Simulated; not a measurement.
# C₂H₅BN₂O: a spread of methods and bases

Aim: run C₂H₅BN₂O under a spread of inputs, and see what each costs and gives.

The runs use an electronic-structure code, Gaussian basis; the settings change from run to run.

## (1) The relaxed structure

An earlier PBE0-D4 in a triple-zeta def2 set relaxation fixed the geometry.

11 atoms, charge 0, spin multiplicity 1.

Atoms are counted from 1 here; the program's logs count them from 0.

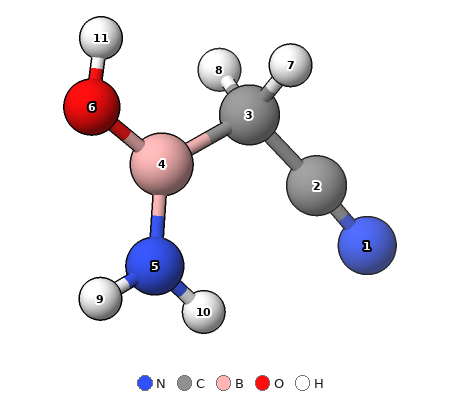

The geometry (nitrogen blue, carbon grey, boron pink, oxygen red, hydrogen white); atoms are numbered from 1 in the order of the file.

## (2) HF/def2-mTZVPP

Options: a grid of angular degree 23.

Contents of in.yaml:

```yaml
crystal:
  periodic: [false, false, false]
  atoms:
    - {symbol: N, position_ang: [1.176609, -0.797246, 2.446438]}
    - {symbol: C, position_ang: [0.807890, -0.927441, 1.364211]}
    - {symbol: C, position_ang: [0.320605, -1.011442, 0.006424]}
    - {symbol: B, position_ang: [-0.307100, 0.365077, -0.522084]}
    - {symbol: N, position_ang: [-0.349112, 1.491435, 0.295054]}
    - {symbol: O, position_ang: [-0.813145, 0.447530, -1.793674]}
    - {symbol: H, position_ang: [1.145685, -1.315397, -0.647288]}
    - {symbol: H, position_ang: [-0.431878, -1.805800, -0.050737]}
    - {symbol: H, position_ang: [-0.737805, 2.365293, -0.013888]}
    - {symbol: H, position_ang: [0.005427, 1.493992, 1.235606]}
    - {symbol: H, position_ang: [-0.751778, -0.363100, -2.299264]}
basis:
  gaussian: {orbitals: def2-mTZVPP, final_grid: {core_spheres: 8, valence_spheres: 7, degree: 23}}
hamiltonian: {xc: {name: HF}}
output: {forces: true}
```

Run with:

```console
$ dft run in.yaml --threads 4 --pin off --events-out ev --progress --plain --max-ram 10444MiB
```

Log (excerpt; [...] marks lines left out):

```text
Functional definition: HF
  name "HF"
  cite "Fock, Z. Phys. 61, 126 (1930) doi:10.1007/BF01340294"
  parent pbe
[...]
1410 factors; integrals over basis functions are off by at most 1.1e-3 eV
[...]
mean field -7818.08990499 eV, -287.3095047166 hartree, gradient 2.6e-5 eV, S^2 0.000000; 0 other end points of the search recorded, 0 dependent functions left out
[...]
reference -7818.08990499 eV, -287.3095047166 hartree; 22, 22 occupied and 132, 132 virtual orbitals, 1410 factors
Total energy: -7818.08990499 eV, -287.3095047166 hartree
Atom 0 at     1.176609    -0.797246     2.446438 Å, force    -0.975327    -0.398881    -2.907392 eV/Å
Atom 1 at     0.807890    -0.927441     1.364211 Å, force     1.185429     0.340316     3.414528 eV/Å
Atom 2 at     0.320605    -1.011442     0.006424 Å, force    -0.133847    -0.464794    -0.738176 eV/Å
Atom 3 at    -0.307100     0.365077    -0.522084 Å, force    -0.200421     0.343985    -0.241065 eV/Å
Atom 4 at    -0.349112     1.491435     0.295054 Å, force    -0.020166     0.452037     0.317538 eV/Å
Atom 5 at    -0.813145     0.447530    -1.793674 Å, force     0.245951    -0.985509    -0.162697 eV/Å
Atom 6 at     1.145685    -1.315397    -0.647288 Å, force    -0.217690     0.079407     0.220737 eV/Å
Atom 7 at    -0.431878    -1.805800    -0.050737 Å, force     0.228181     0.218754     0.051622 eV/Å
Atom 8 at    -0.737805     2.365293    -0.013888 Å, force     0.233638    -0.517096     0.192061 eV/Å
Atom 9 at     0.005427     1.493992     1.235606 Å, force    -0.240290     0.072045    -0.576604 eV/Å
Atom 10 at    -0.751778    -0.363100    -2.299264 Å, force    -0.105458     0.859735     0.429448 eV/Å
Dipole moment:    -0.234494    -0.109953    -0.710702 e Å
```

Run time: 1.4 s. Hardware: 4 threads of Arm Neoverse V1, shared host; peak memory 0.33 GiB.

Largest force 3.630 eV/Å, dipole 3.63 D.

## (3) B97/aug-pcseg-2

This run has high accuracy.

in.yaml, as its differences from that of step 2:

```diff
@@ -15,4 +15,4 @@
 basis:
-  gaussian: {orbitals: def2-mTZVPP, final_grid: {core_spheres: 8, valence_spheres: 7, degree: 23}}
-hamiltonian: {xc: {name: HF}}
-output: {forces: true}
+  gaussian: {orbitals: aug-pcseg-2}
+hamiltonian: {xc: {name: B97}}
+accuracy: high
```

The command is unchanged.

Log (excerpt; [...] marks lines left out):

```text
Functional definition: B97
  name "B97"
  cite "Becke, J. Chem. Phys. 107, 8554 (1997) doi:10.1063/1.475007"
[...]
      + integral(e_c_pw_opposite_spin*poly(b97_u_opposite, cos0, cos1, cos2))
5839 factors; integrals over basis functions are off by at most 3.4e-9 eV
[...]
mean field -7861.92323858 eV, -288.9203500147 hartree, gradient 1.8e-8 eV, S^2 0.000000; 0 other end points of the search recorded, 0 dependent functions left out
reference -7861.92324313 eV, -288.9203501819 hartree; 22, 22 occupied and 369, 369 virtual orbitals, 5839 factors
Total energy: -7861.92324313 eV, -288.9203501819 hartree
```

Wall time 76 s (4 threads of Arm Neoverse V1, shared host); peak memory 5.8 GiB.

## (4) r2SCAN0/aug-cc-pVDZ

This run has coordinates scaled by 1.05, D3(BJ) dispersion, relativity set to none.

Contents of in.yaml:

```yaml
crystal:
  periodic: [false, false, false]
  atoms:
    - {symbol: N, position_ang: [1.235439, -0.837109, 2.568760]}
    - {symbol: C, position_ang: [0.848285, -0.973813, 1.432422]}
    - {symbol: C, position_ang: [0.336636, -1.062015, 0.006745]}
    - {symbol: B, position_ang: [-0.322455, 0.383331, -0.548188]}
    - {symbol: N, position_ang: [-0.366567, 1.566007, 0.309806]}
    - {symbol: O, position_ang: [-0.853802, 0.469907, -1.883358]}
    - {symbol: H, position_ang: [1.202969, -1.381167, -0.679653]}
    - {symbol: H, position_ang: [-0.453472, -1.896090, -0.053273]}
    - {symbol: H, position_ang: [-0.774695, 2.483558, -0.014583]}
    - {symbol: H, position_ang: [0.005698, 1.568692, 1.297387]}
    - {symbol: H, position_ang: [-0.789367, -0.381255, -2.414227]}
basis:
  gaussian: {orbitals: aug-cc-pVDZ}
hamiltonian: {xc: {name: r2SCAN0}, dispersion: d3bj, pseudopotentials: {relativity: none}}
output: {forces: true}
```

Same command.

Log (excerpt; [...] marks lines left out):

```text
Warning: the engine holds no damping parameters fitted to this dispersion correction and functional, so the run takes those fitted to r2scan0 beside the three-body term, which d3bj leaves out (hamiltonian.dispersion, under Limitations)
Functional definition: r2SCAN0
  name "r2SCAN0"
  cite "Bursch, Neugebauer, Ehlert & Grimme, J. Chem. Phys. 156, 134105 (2022) doi:10.1063/5.0086040"
  cite "Furness, Kaplan, Ning, Perdew & Sun, J. Phys. Chem. Lett. 11, 8208 (2020) doi:10.1021/acs.jpclett.0c02405"
  cite "Furness, Kaplan, Ning, Perdew & Sun, J. Phys. Chem. Lett. 11, 9248 (2020) doi:10.1021/acs.jpclett.0c03077"
  parent r2scan
[...]
1613 factors; their error is unknown
[...]
mean field -7856.30432037 eV, -288.7138585794 hartree, gradient 3.7e-5 eV, S^2 0.000000; 0 other end points of the search recorded, 0 dependent functions left out
[...]
reference -7856.30433859 eV, -288.7138592490 hartree; 22, 22 occupied and 161, 161 virtual orbitals, 1613 factors
Total energy: -7856.37328317 eV, -288.7163929153 hartree
Atom 0 at     1.235439    -0.837109     2.568760 Å, force    -1.782336    -0.613132    -5.217888 eV/Å
Atom 1 at     0.848285    -0.973813     1.432422 Å, force     1.039968     0.542636     3.196384 eV/Å
Atom 2 at     0.336636    -1.062015     0.006745 Å, force     0.050164     0.004087     0.134653 eV/Å
Atom 3 at    -0.322455     0.383331    -0.548188 Å, force    -0.218852     0.711320     0.012842 eV/Å
Atom 4 at    -0.366567     1.566007     0.309806 Å, force    -0.019645    -0.385573    -0.371254 eV/Å
Atom 5 at    -0.853802     0.469907    -1.883358 Å, force     0.953829    -1.850217     0.998988 eV/Å
Atom 6 at     1.202969    -1.381167    -0.679653 Å, force    -1.146401     0.454775     1.023269 eV/Å
Atom 7 at    -0.453472    -1.896090    -0.053273 Å, force     1.099286     1.153420     0.173685 eV/Å
Atom 8 at    -0.774695     2.483558    -0.014583 Å, force     0.802106    -1.833301     0.612396 eV/Å
Atom 9 at     0.005698     1.568692     1.297387 Å, force    -0.716126    -0.070159    -1.953409 eV/Å
Atom 10 at    -0.789367    -0.381255    -2.414227 Å, force    -0.061992     1.886145     1.390332 eV/Å
Dipole moment:    -0.246037    -0.070860    -0.709004 e Å
```

It took 5.5 s on 4 threads of Arm Neoverse V1, shared host; peak memory 0.54 GiB.

Largest force 5.548 eV/Å, dipole 3.62 D.

## (5) B3LYP/ANO-RCC-VTZP

This run has D4 dispersion.

Contents of in.yaml:

```yaml
crystal:
  periodic: [false, false, false]
  atoms:
    - {symbol: N, position_ang: [1.176609, -0.797246, 2.446438]}
    - {symbol: C, position_ang: [0.807890, -0.927441, 1.364211]}
    - {symbol: C, position_ang: [0.320605, -1.011442, 0.006424]}
    - {symbol: B, position_ang: [-0.307100, 0.365077, -0.522084]}
    - {symbol: N, position_ang: [-0.349112, 1.491435, 0.295054]}
    - {symbol: O, position_ang: [-0.813145, 0.447530, -1.793674]}
    - {symbol: H, position_ang: [1.145685, -1.315397, -0.647288]}
    - {symbol: H, position_ang: [-0.431878, -1.805800, -0.050737]}
    - {symbol: H, position_ang: [-0.737805, 2.365293, -0.013888]}
    - {symbol: H, position_ang: [0.005427, 1.493992, 1.235606]}
    - {symbol: H, position_ang: [-0.751778, -0.363100, -2.299264]}
basis:
  gaussian: {orbitals: ANO-RCC-VTZP}
hamiltonian: {xc: {name: B3LYP}, dispersion: d4}
output: {forces: true}
```

Same command.

Log (excerpt; [...] marks lines left out):

```text
Functional definition: B3LYP
  name "B3LYP"
  cite "Stephens, Devlin, Chabalowski & Frisch, J. Phys. Chem. 98, 11623 (1994) doi:10.1021/j100096a001"
  cite "Becke, Phys. Rev. A 38, 3098 (1988) doi:10.1103/PhysRevA.38.3098"
  cite "Lee, Yang & Parr, Phys. Rev. B 37, 785 (1988) doi:10.1103/PhysRevB.37.785"
  cite "Vosko, Wilk & Nusair, Can. J. Phys. 58, 1200 (1980) doi:10.1139/p80-159"
[...]
1655 factors; their error is unknown
[...]
mean field -7869.23725437 eV, -289.1891351376 hartree, gradient 2.7e-5 eV, S^2 0.000000; 0 other end points of the search recorded, 0 dependent functions left out
[...]
reference -7869.23756429 eV, -289.1891465269 hartree; 22, 22 occupied and 228, 228 virtual orbitals, 1655 factors
Total energy: -7869.57021454 eV, -289.2013711980 hartree
Relativity: scalar
Atom 0 at     1.176609    -0.797246     2.446438 Å, force    -0.014380     0.005262    -0.033574 eV/Å
Atom 1 at     0.807890    -0.927441     1.364211 Å, force     0.084333    -0.029321     0.198527 eV/Å
Atom 2 at     0.320605    -1.011442     0.006424 Å, force    -0.028721    -0.090233    -0.151790 eV/Å
Atom 3 at    -0.307100     0.365077    -0.522084 Å, force     0.027550    -0.007024     0.072359 eV/Å
Atom 4 at    -0.349112     1.491435     0.295054 Å, force     0.001627     0.059581     0.052127 eV/Å
Atom 5 at    -0.813145     0.447530    -1.793674 Å, force    -0.033368    -0.008884    -0.097048 eV/Å
Atom 6 at     1.145685    -1.315397    -0.647288 Å, force    -0.057301     0.006636     0.030864 eV/Å
Atom 7 at    -0.431878    -1.805800    -0.050737 Å, force     0.050522     0.040775    -0.010319 eV/Å
Atom 8 at    -0.737805     2.365293    -0.013888 Å, force     0.004719     0.006396     0.017437 eV/Å
Atom 9 at     0.005427     1.493992     1.235606 Å, force    -0.015625     0.031761    -0.015118 eV/Å
Atom 10 at    -0.751778    -0.363100    -2.299264 Å, force    -0.019357    -0.014948    -0.063466 eV/Å
Dipole moment:    -0.237202    -0.066111    -0.681732 e Å
```

Wall time 10 s (4 threads of Arm Neoverse V1, shared host); peak memory 1 GiB.

Largest force 0.218 eV/Å, dipole 3.48 D.

## (6) revPBE0/aug-cc-pVDZ

This run has D3(BJ) with three-body dispersion, the search for lower states set to off.

in.yaml, as its differences from that of step 5:

```diff
@@ -15,4 +15,4 @@
 basis:
-  gaussian: {orbitals: ANO-RCC-VTZP}
-hamiltonian: {xc: {name: B3LYP}, dispersion: d4}
-output: {forces: true}
+  gaussian: {orbitals: aug-cc-pVDZ}
+hamiltonian: {xc: {name: revPBE0}, dispersion: d3bjatm}
+scf: {lower_state_search: off}
```

The command is unchanged.

Log (excerpt; [...] marks lines left out):

```text
Functional definition: revPBE0
  name "revPBE0"
  cite "Zhang & Yang, Phys. Rev. Lett. 80, 890 (1998) doi:10.1103/PhysRevLett.80.890"
  cite "Adamo & Barone, J. Chem. Phys. 110, 6158 (1999) doi:10.1063/1.478522"
  cite "Perdew, Burke & Ernzerhof, Phys. Rev. Lett. 77, 3865 (1996) doi:10.1103/PhysRevLett.77.3865"
[...]
1613 factors; their error is unknown
[...]
mean field -7858.78099181 eV, -288.8048745761 hartree, gradient 4.2e-6 eV, S^2 0.000000; 0 other end points of the search recorded, 0 dependent functions left out
reference -7858.78105415 eV, -288.8048768669 hartree; 22, 22 occupied and 161, 161 virtual orbitals, 1613 factors
Total energy: -7859.26226585 eV, -288.8225610708 hartree
Checks for a lower state left out: stability, starts, cluster_reference, orbital_swaps, neighbouring_geometries, increment
```

Run time: 1.4 s. Hardware: 4 threads of Arm Neoverse V1, shared host; peak memory 0.34 GiB.

(Part 1 of 2 ends here.)
